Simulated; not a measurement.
**A series of single points on MgO2**

System: MgO2 (P-1, 3 atoms in the cell).
Method: DFT PBEsol, scalar-relativistic, plane waves, PAW, PAW set soft_1, no spin polarisation.

The 6 runs differ only in the geometry, by a shift of atoms along one path in a fixed cell. The shift s is measured from run 4: O3 moves along the Cartesian direction (0.00, 1.00, 0.00), and O2 with it in fixed proportion. The structure derives from a Materials Project entry.

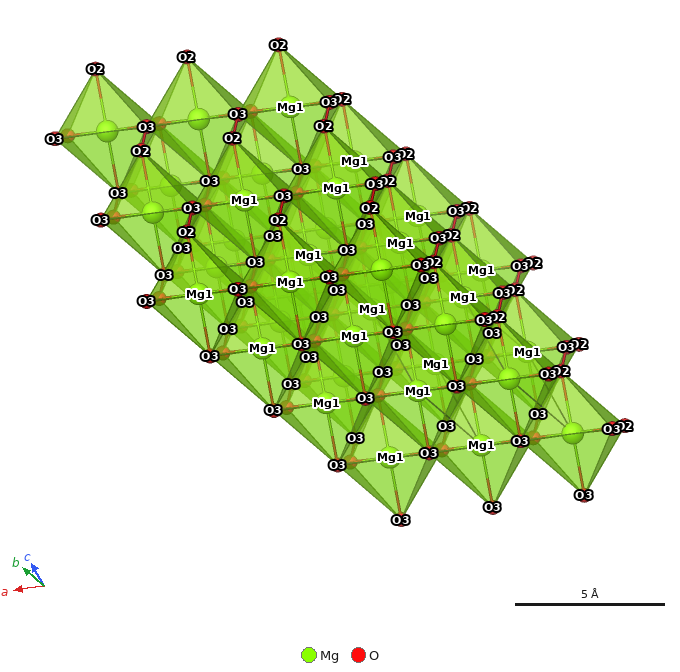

Figure 1. The structure of run 4 (polyhedral view of the reduced cell, repeated 2 × 3 × 2, seen at an oblique angle; polyhedra are completed across the faces of the cell; atoms are numbered from 1 in the order of the input).

### Input of run 4
```yaml
crystal:
  lattice:
    - [1.5839843867, 0.914513812, 3.4568788323]
    - [-1.5839843867, 0.914513812, 3.4568788323]
    - [0.0, -1.8290276241, 3.4568788323]
  atoms:
    - { symbol: Mg, position: [0.0, 0.0, 0.0] }
    - { symbol: O, position: [0.389290821, 0.4562106725, 0.4420506193] }
    - { symbol: O, position: [0.610709179, 0.5437893275, 0.5579493807] }
basis:
  ecutwfc: 520.0
kpoints:
  mp_grid: { grid: [12, 12, 12] }
hamiltonian:
  xc: pbesol
  pseudopotentials: { kind: paw, paw: { folder: soft_1 } }
scf:
  occupations: { method: gaussian, width: 0.05 }
output:
  forces: true
  stress: true
  eigenvalues: true
```

Command:
```bash
dft run input.yaml --threads 1 --pin off --max-ram 2048MiB --backend cpu --events-out ev --progress --plain --runs-dir out
```

Lattice vectors (Å) and fractional positions of run 4:
```
   1.583984    0.914514    3.456879
  -1.583984    0.914514    3.456879
   0.000000   -1.829028    3.456879
Mg  0.000000  0.000000  0.000000
O   0.389291  0.456211  0.442051
O   0.610709  0.543789  0.557949
```

Run 2 differs from it as follows:
```diff
-    - { symbol: O, position: [0.389290821, 0.4562106725, 0.4420506193] }
-    - { symbol: O, position: [0.610709179, 0.5437893275, 0.5579493807] }
+    - { symbol: O, position: [0.4086089181, 0.4755287697, 0.403414425] }
+    - { symbol: O, position: [0.5913910819, 0.5244712303, 0.596585575] }
```

### Results, with one run withheld

```tsv
run	shift s of O3 (Å)	free energy per atom, from the lowest run given (meV)	pressure (GPa)	gap on the mesh (eV)	force along the path (eV/Å)
1	−0.1413	31.55	−0.53	1.98	1.479
2	−0.1060	?	?	?	?
3	−0.0706	6.05	−0.38	2.13	0.689
4	0.0000	0.00	−0.55	2.24	−0.218
5	0.0354	5.91	−0.71	2.23	−0.802
6	0.0707	19.33	−0.86	2.14	−1.500
```

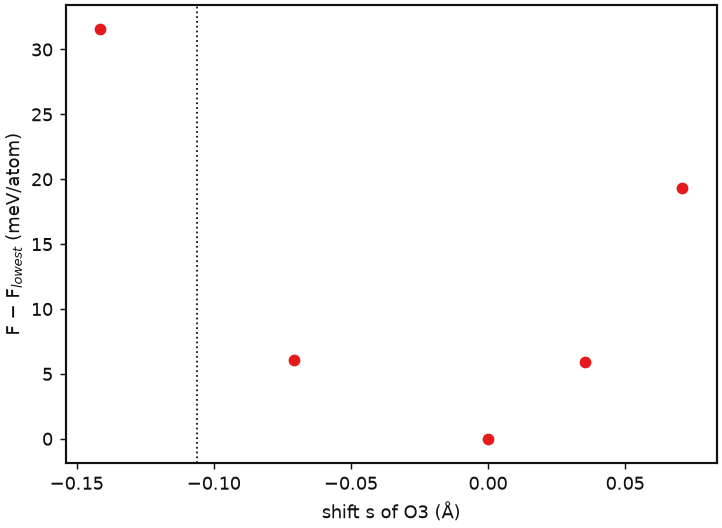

Figure 2. Free energy per atom of the runs given; the dotted line marks run 2.

Fit the runs given and predict run 2.

A cubic polynomial in the coordinate, fitted to the 5 runs given, misses them by at most 0.11 meV per atom. With x = s + 0.0212, it reads F = −0.6383 − 26.203 x + 2371.3 x² + 2983.9 x³ (meV per atom). At run 2 it gives 16.82 meV per atom, and the run itself gives 16.51. The slope of the fit gives a force −dF/ds of 1.092 eV/Å along the path (summed over the atoms that move), and the printed forces give 1.082 eV/Å. The fit has its minimum at s = −0.0157 Å. The gap on the mesh lies between 1.98 eV (run 1) and 2.24 eV (run 4); run 2 has 2.05 eV. These are gaps of this functional on this mesh, which can miss the band edges; they aren't the measured gap.

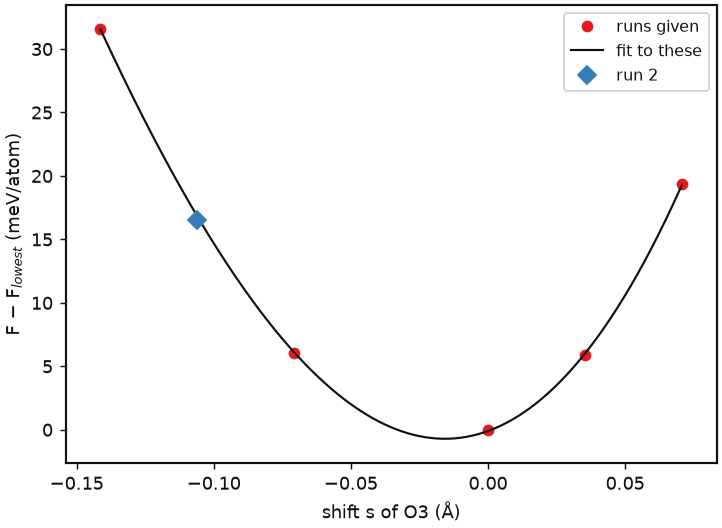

Figure 3. The fit and the withheld run.

### Output, shortened to warnings, some set-up lines, iterations and results (run 2)
```
Warning: [file] the record states the generating functional pbe (its physics header spells it `PBE`), which answers neither for hamiltonian.xc's functional nor for the pbesol family's — results may be inconsistent (PPs are generated against a specific XC)
Warning: [file] the record states the generating functional pbe (its physics header spells it `PBE`), which answers neither for hamiltonian.xc's functional nor for the pbesol family's — results may be inconsistent (PPs are generated against a specific XC)
Basis set: ecut = 520 eV, 799 PW (Γ), exchange–correlation on 60×60×60 points (8 copies of the dense FFT grid, shifted against one another)
Symmetry: 2 space group operations
k-points: 868 of 1728
Initial density: superposition of atomic densities (chi_scale 0.1, normalization cell, long waves kept (reshape's long-wave potential 0.01 eV rms))
[...]
SCF iter   1: F=—  HF=-3034.893750 eV  |F-HF|=—  |Δ(HF+E_count)|=         —  Δρ=1.37e-1  dr2=3.48e0  ethr=3.10e-3  ⟨swp⟩=6.0  Hψ=76664  notcnv=0
SCF iter   2: F=—  HF=-3033.624455 eV  |F-HF|=—  |Δ(HF+E_count)|=    1.27e0  Δρ=5.33e-2  dr2=3.27e-1  ethr=3.10e-3  ⟨swp⟩=3.0  Hψ=34982  notcnv=0
SCF iter   3: F=—  HF=-3033.559750 eV  |F-HF|=—  |Δ(HF+E_count)|=   6.47e-2  Δρ=1.24e-2  dr2=1.52e-2  ethr=1.49e-3  ⟨swp⟩=3.1  Hψ=24414  notcnv=0  defer=2
SCF iter   4: F=—  HF=-3033.562597 eV  |F-HF|=—  |Δ(HF+E_count)|=   2.85e-3  Δρ=9.65e-4  dr2=1.87e-4  ethr=6.92e-5  ⟨swp⟩=2.0  Hψ=31032  notcnv=0
SCF iter   5: F=—  HF=-3033.562738 eV  |F-HF|=—  |Δ(HF+E_count)|=   1.41e-4  Δρ=2.49e-4  dr2=1.22e-5  ethr=8.49e-7  ⟨swp⟩=2.9  Hψ=23276  notcnv=0
SCF iter   6: F=—  HF=-3033.562748 eV  |F-HF|=—  |Δ(HF+E_count)|=   1.05e-5  Δρ=2.62e-5  dr2=7.43e-8  ethr=4.55e-10  ⟨swp⟩=5.1  Hψ=80015  notcnv=0
SCF iter   7: F=-3033.562748 eV  HF=-3033.562748 eV  |F-HF|=6.94e-9  |Δ(HF+E_count)|=   1.84e-8  Δρ=7.60e-6  dr2=1.15e-8  ethr=3.38e-10  ⟨swp⟩=2.1  Hψ=45138  notcnv=0
SCF 1 converged in 7 iterations: F = -3033.562748 eV  dr2 = 1.15e-8
SCF converged after 7 iterations
Free energy (F): -3033.562748 eV
Harris-Foulkes:  -3033.562748 eV  (|F-HF|=6.94e-9)
Internal energy: -3033.562748 eV  (E = F + TS)
E sigma→0 (E₀):  -3033.562748 eV
Fermi energy:    7.892971 eV
--- Per-component energies (eV) ---
  E_band       = -347.694399
  E_kinetic    = 406.980964
  E_local      = -2201.033899  (includes V_loc(G=0)·N_el)
  E_nonlocal   = 301.020885
  E_hartree    = 743.845484
  E_xc         = -168.045672
  E_vxc        = -215.981131  (∫ρ·V_xc dr)
  E_paw        = -602.169205  (= ΣΔE_a)
  E_vpaw       = -126.369942  (= ΣTr[D̂ρ^β])
  E_aug_tail   = 0.000364  (compensation charges beyond the density's cutoff)
  E_ewald      = -1514.291108
  E_core_change = 0.129438  (= ΣΔE_core)
  E_smearing   = -0.000000  (= −TS)
  E_closure    = -0.000000  (closes the sum)
  Σ components = -3033.562748   (vs F -3033.562748, Δ=0.00e0)
--- Forces (eV/Å), atoms counted from 1 ---
  atom   1  Mg     0.00000000     0.00000000     0.00000000
  atom   2  O      0.87849476    -0.54080249     0.58667986
  atom   3  O     -0.87849476     0.54080249    -0.58667986
  max |Σ_I F_I| component: 0.00e0 eV/Å
--- Stress (GPa, compression-positive) ---
        4.246985      -4.581060       4.285813
       -4.581059      -1.809334      -2.514146
        4.285819      -2.514149      -3.688758
  P = ⅓ Tr σ = -0.4170 GPa (-4.170 kbar)
```

The program warns: the PAW datasets were made with another functional.

Time and hardware: 6 timed runs behind this (PBEsol single point; inputs of 3 atoms) took 51 to 57 s of wall time each (median 57 s), on one thread of Arm Neoverse N1. The hosts were shared, so the times are rough. The program was a development build.
